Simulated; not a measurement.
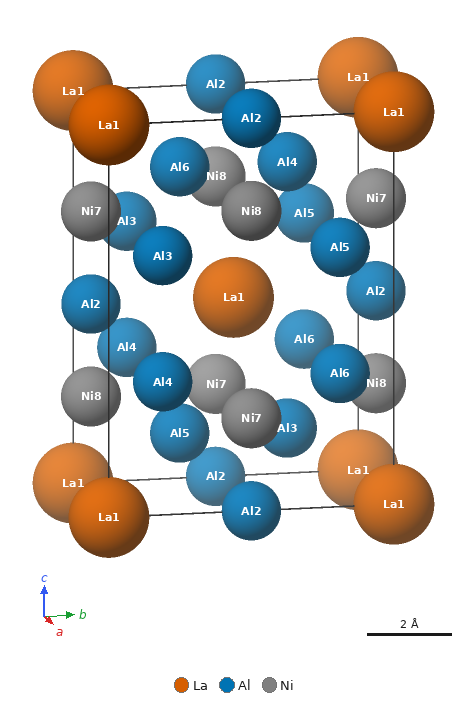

**Figure 1.** The input geometry (spheres-only view of the cell 2 times as large as that of the calculation, set on its symmetry axes, seen slightly off an axis; atoms are numbered from 1 in the order of the input). An atom can appear more than once, as a periodic image.

## Single-point calculation, with input and output: LaAl5Ni2

- system: LaAl5Ni2 (Immm, 8 atoms in the cell)
- method: DFT PBE, scalar-relativistic, plane waves, PAW, no spin polarisation

The structure derives from a Materials Project entry. Figures and captions count atoms from 1; the log counts them from 0 in places.

**What the program printed**
```
La: projections on atomic orbitals take those of the free atom [Kr 4d10] 4f0 5s2 5p6 5d1 6s2, of charge +0.00 (hamiltonian.pseudopotentials.projection_atoms); the dataset's partial waves leave at most 1.9e-5 of an orbital's norm unspanned inside its sphere
scf.n_extra_bands = 8 over 31 filled bands (N_el = 62.0): the run solves 39 bands
Engine: dft, aarch64-unknown-linux-gnu
Pseudopotentials: kind: paw
Pseudopotential: La, paw, valence charge 11, recommended cutoff 420 eV (normal), La.paw
Pseudopotential: Al, paw, valence charge 3, recommended cutoff 420 eV (normal), Al.paw
Pseudopotential: Ni, paw, valence charge 18, recommended cutoff 420 eV (normal), Ni.paw
Functional definition: PBE
  parameter kappa = 0.804
  parameter beta = 0.06672455060314922
  exchange = pbe_x(kappa = kappa, mu = beta*pi^2/3)
  correlation = pbe_c(beta = beta)
Crystal: 8 atoms, lattice volume = 135.540 Å³
Basis set: ecut = 420 eV, 2657 PW (Γ), exchange–correlation on 54×90×90 points (8 copies of the dense FFT grid, shifted against one another)
Bands: 39, of which v1, the nominal top of the filled ones, is band 31 counted from 1 (30 counted from 0)
Symmetry: 8 space group operations
Space group: Immm (ITA 71), of the structure as read, at distance tolerance 5.1e-5 Å
k-points: 171 of 1000
Non-local potential: La, projectors of the file, l = 0: 3, l = 1: 2, l = 2: 2, l = 3: 3
Non-local potential: Al, projectors of the file, l = 0: 2, l = 1: 2, l = 2: 1
Non-local potential: Ni, projectors of the file, l = 0: 3, l = 1: 2, l = 2: 3, l = 3: 1
PAW form: soft (Blöchl's): semilocal exchange-correlation on the pseudo side does not see the compensation charge
PAW one-centre angular grid: La, 590 points (default); XC on 64 Gauss nodes
PAW one-centre angular grid: Al, 110 points (default); XC on 64 Gauss nodes
PAW one-centre angular grid: Ni, 590 points (default); XC on 64 Gauss nodes
Initial density: read from a saved state, or passed on in memory by an earlier SCF of this step, an earlier step, the calling program or the single point that the run made first
Stability of the state it starts from, as read at its close in the unpolarized treatment: not read negative (Ritz values of 1 − χ₀K, real part plus size of imaginary part, from 1.1 to 1.8, by its mixing steps under the symmetry group of the SCF that read it)
Initial wavefunctions: pseudopotential atomic-orbital guess
Functional: x = pbe(κ = 0.804, μ = 0.2195149727645171), c = pbe(β = 0.06672455060314922)
iter 1 solved again at ethr=8.59e-7 eV; its pass at ethr=3.10e-3 eV (dr2=5.33e-4 eV) is discarded
SCF iter   1: F=—  HF=-20621.874949 eV  |F-HF|=—  |Δ(HF+E_count)|=         —  Δρ=6.61e-6  dr2=4.61e-8  ethr=8.59e-7  ⟨swp⟩=3.0  Hψ=45333  notcnv=0
eigensolver tolerance schedule: the retry pair's looser diagonalisation over-reported the residual by 11564.86 of it (diagonalisation noise at an unbounded share of the residual, at the tolerance the schedule requests for it); recorded, not acted on — ethr = c·dr2/N_el stays at c = 1.0e-1
preconditioner: auto → Kerker (q_TF=auto, 2.395 Å⁻¹)  [metal: Δε(μ)=0.002 eV  Ē_g=6.641 eV  σ=0.050 eV  W_gap=0.02  n_scr=32 (ndim 8)  ℏωp=21.2 eV  f_vac=0.000  D(μ)=2.87/eV (n_scr^D=16)]
SCF iter   2: F=—  HF=-20621.874951 eV  |F-HF|=—  |Δ(HF+E_count)|=   1.54e-6  Δρ=1.34e-6  dr2=3.73e-9  ethr=7.43e-11  ⟨swp⟩=9.4  Hψ=35284  notcnv=0
SCF iter   3: F=-20621.874951 eV  HF=-20621.874951 eV  |F-HF|=8.51e-10  |Δ(HF+E_count)|=  3.42e-10  Δρ=7.87e-7  dr2=1.70e-9  ethr=6.01e-12  ⟨swp⟩=2.0  Hψ=19302  notcnv=0
SCF 1 converged in 3 iterations: F = -20621.874951 eV  dr2 = 1.70e-9
  greatest PAW one-centre occupation: 1.000 electrons in one spin orbital (limit 2), on the Ni atom at site 7 (counted from 0), in its partial waves of l = 1
SCF converged after 3 iterations
Free energy (F): -20621.874951 eV
Harris-Foulkes:  -20621.874951 eV  (|F-HF|=8.51e-10)
Internal energy: -20621.871369 eV  (E = F + TS)
E sigma→0 (E₀):  -20621.873160 eV
Entropy (-TS):   -0.003582 eV (-0.448 meV/atom)
Fermi energy:    10.560706 eV
--- Per-component energies (eV) ---
  E_band       = -807.013055
  E_kinetic    = 880.367804
  E_local      = -11083.822995  (includes V_loc(G=0)·N_el)
  E_nonlocal   = 1415.635524
  E_hartree    = 4815.780684
  E_xc         = -511.333836
  E_vxc        = -515.958032  (∫ρ·V_xc dr)
  E_paw        = -11014.060208  (= ΣΔE_a)
  E_vpaw       = -1134.796715  (= ΣTr[D̂ρ^β])
  E_aug_tail   = 0.001021  (compensation charges beyond the density's cutoff)
  E_ewald      = -5124.439365
  E_smearing   = -0.003582  (= −TS)
  E_closure    = -0.000000  (closes the sum)
  Σ components = -20621.874951   (vs F -20621.874951, Δ=0.00e0)
--- Forces (eV/Å), atoms counted from 1 ---
  atom   1  La    -0.00000000     0.00000000     0.00000000
  atom   2  Al     0.00000000     0.00000000     0.00000000
  atom   3  Al     0.00000000     0.08737117    -0.08928073
  atom   4  Al    -0.00000000     0.08737117     0.08928073
  atom   5  Al     0.00000000    -0.08737117    -0.08928073
  atom   6  Al    -0.00000000    -0.08737117     0.08928073
  atom   7  Ni    -0.00000000     0.00000000     0.09214571
  atom   8  Ni     0.00000000    -0.00000000    -0.09214571
  max |Σ_I F_I| component: 1.39e-17 eV/Å
--- Band table (eV; the first three rows and the last of 171) ---
  k-point 0: bands = ["-92.8181", "-92.8181", "-53.2681", "-53.2678", "-53.2204", "-53.2202", "-53.1667", "-53.1667", "-21.8916", "-5.8104", "-5.6750", "-5.3779", "0.7018", "4.4557", "4.5855", "5.2757", "6.1142", "7.3837", "7.5876", "7.8232", "7.9323", "8.2796", "8.2856", "8.3148", "8.3519", "8.4315", "9.0561", "9.1978", "9.3843", "9.6550", "11.0055", "11.4184", "11.5150", "11.8695", "12.5826", "12.6335", "12.7200", "12.7910", "12.7982"]
  k-point 1: bands = ["-92.8181", "-92.8181", "-53.2680", "-53.2678", "-53.2204", "-53.2202", "-53.1667", "-53.1667", "-21.8916", "-5.8119", "-5.6767", "-5.3780", "0.7514", "4.0254", "4.8538", "5.3900", "6.1472", "7.4028", "7.5968", "7.8145", "7.9345", "8.2182", "8.2855", "8.3439", "8.3630", "8.3952", "8.8969", "9.1798", "9.6795", "9.6964", "10.9613", "11.1566", "11.7431", "11.9898", "12.5514", "12.6173", "12.7204", "12.7783", "12.7999"]
  k-point 2: bands = ["-92.8181", "-92.8181", "-53.2680", "-53.2678", "-53.2204", "-53.2202", "-53.1667", "-53.1667", "-21.8915", "-5.8160", "-5.6810", "-5.3781", "0.8954", "3.5078", "4.9939", "5.5121", "6.3607", "7.4454", "7.6245", "7.7905", "7.9397", "8.0617", "8.2708", "8.3190", "8.4013", "8.4111", "8.7803", "9.1886", "9.7891", "10.1223", "10.8267", "10.9136", "11.9914", "12.2482", "12.3993", "12.6229", "12.7191", "12.7326", "12.8024"]
  k-point 170: bands = ["-92.8181", "-92.8181", "-53.2679", "-53.2679", "-53.2204", "-53.2202", "-53.1669", "-53.1669", "-21.8603", "-5.8524", "-5.7449", "-5.6161", "3.2785", "3.6984", "4.6275", "4.6977", "6.1545", "7.1208", "7.1317", "7.6104", "7.8139", "7.9859", "8.2855", "8.3148", "8.3942", "8.4451", "8.5454", "8.6584", "8.9591", "9.0378", "9.3754", "11.3054", "11.5327", "11.8309", "12.3252", "12.3804", "12.5333", "12.6792", "12.8744"]
--- Band densities, each state counted as filled ---
  window                                       electrons  max residual (eV)  cut levels
  e_range: [-0.25, 0.25]                        1.366000             1.3e-4           0
  e_range: [-1.2, 0]                            4.892000             4.2e-6           0
  e_range: [0, 1.2]                             3.238000             1.6e-4           0
  e_range: [-9.88, -6.57]                       3.586000             1.7e-7           0
  e_range: [-6.57, -3.29]                       8.714000             3.6e-7           0
  e_range: [-16.44, -15.91]                     6.000000             1.2e-7           0
```

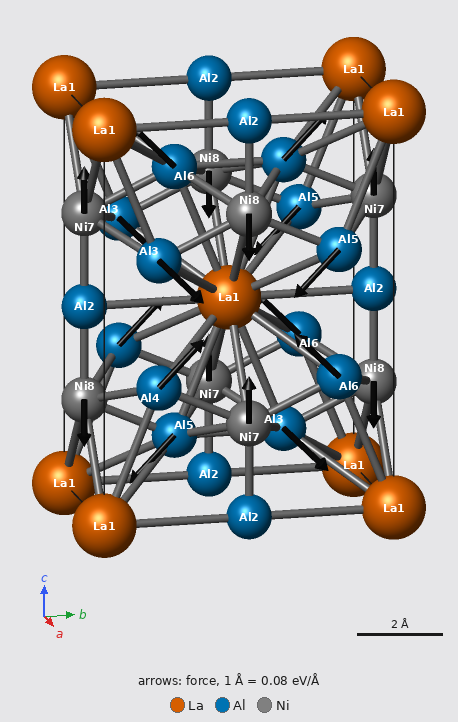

**Figure 2.** Forces on the atoms as black arrows (ball-and-stick view of the cell 2 times as large as that of the calculation, set on its symmetry axes, seen slightly off an axis; atoms are numbered from 1 in the order of the input). The largest act on Al3, Al4, Al5, Al6 (0.12 eV/Å); Ni7, Ni8 (0.09 eV/Å). The geometry is not a stationary point of this energy.

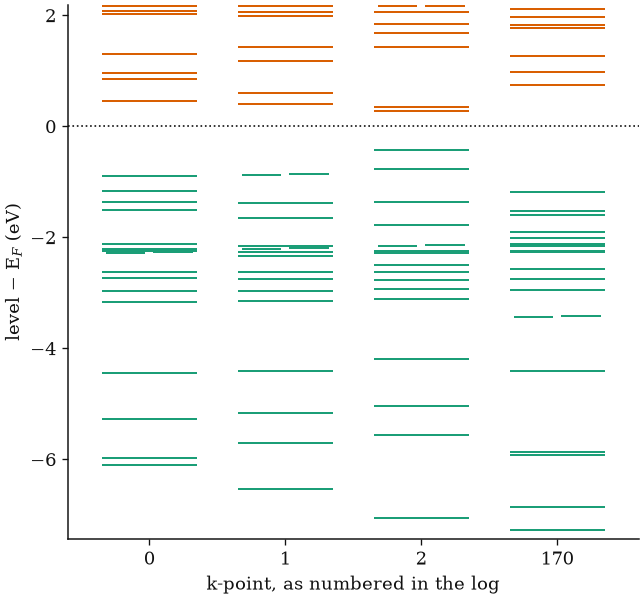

**Figure 3.** Kohn–Sham levels near the Fermi level (dotted) at the few k-points that the log prints; levels within 0.02 eV of each other stand side by side. The system is metallic on the full mesh.

The run was set up as follows.

**Input file**
```yaml
crystal:
  lattice:
    - [-4.00454438, 0.0, 0.0]
    - [-2.00227219, -3.50709579, 4.82543106]
    - [-2.00227219, 3.50709579, 4.82543106]
  atoms:
    - { symbol: La, position: [0.0, 0.0, 0.0] }
    - { symbol: Al, position: [0.0, 0.5, 0.5] }
    - { symbol: Al, position: [0.3392823, 0.47209859, 0.84933681] }
    - { symbol: Al, position: [0.6607177, 0.15066319, 0.52790141] }
    - { symbol: Al, position: [0.3392823, 0.84933681, 0.47209859] }
    - { symbol: Al, position: [0.6607177, 0.52790141, 0.15066319] }
    - { symbol: Ni, position: [0.76428368, 0.73571632, 0.73571632] }
    - { symbol: Ni, position: [0.23571632, 0.26428368, 0.26428368] }
basis:
  ecutwfc: 420
  fft_grid_basis: typed
kpoints:
  mp_grid: { grid: [10, 10, 10] }
hamiltonian:
  xc: pbe
  pseudopotentials: { kind: paw }
scf:
  occupations: { method: gaussian, width: 0.05 }
  n_extra_bands: 8
output:
  forces: true
  stress: false
  eigenvalues: true
  bader: false
  write_density: false
  volumetric_format: npy
  band_densities:
    - { e_range: [-0.25, 0.25] }
    - { e_range: [-1.2, 0.0] }
    - { e_range: [0.0, 1.2] }
    - { e_range: [-9.88, -6.57] }
    - { e_range: [-6.57, -3.29] }
    - { e_range: [-16.44, -15.91] }
  dos:
    e_range: [-30, 8]
    de: 0.02
    method: { smearing: { sigma: 0.03, scheme: gaussian } }
    projected: { site_lists: { Al: [Al], La: [La], Ni: [Ni] } }
checkpoint:
  read: start.run
  write: ck
  compress: false
  write_wavefunctions: false
  write_every: 100000
```

Run as:
```bash
dft run input.yaml --threads 2 --pin off --max-ram 4096MiB --backend cpu --events-out ev --progress --plain --runs-dir out
```

**Key numbers**

```tsv
quantity	value
outcome	converged
space group (tolerance 0.01 Å)	Immm (71)
electrons treated	62
free energy	−20621.8750 eV
Fermi energy	10.561 eV
gap on the k-point mesh	none (metallic)
largest force (length of the vector)	0.125 eV/Å
hardware	2 threads of Arm Neoverse N1, 98 GiB of memory available, shared host
wall time	58 s (CPU time 1.9 min)
peak memory	0.86 GiB
```

**Notes**

The run has no spin polarisation, so a magnetic state may lie lower.
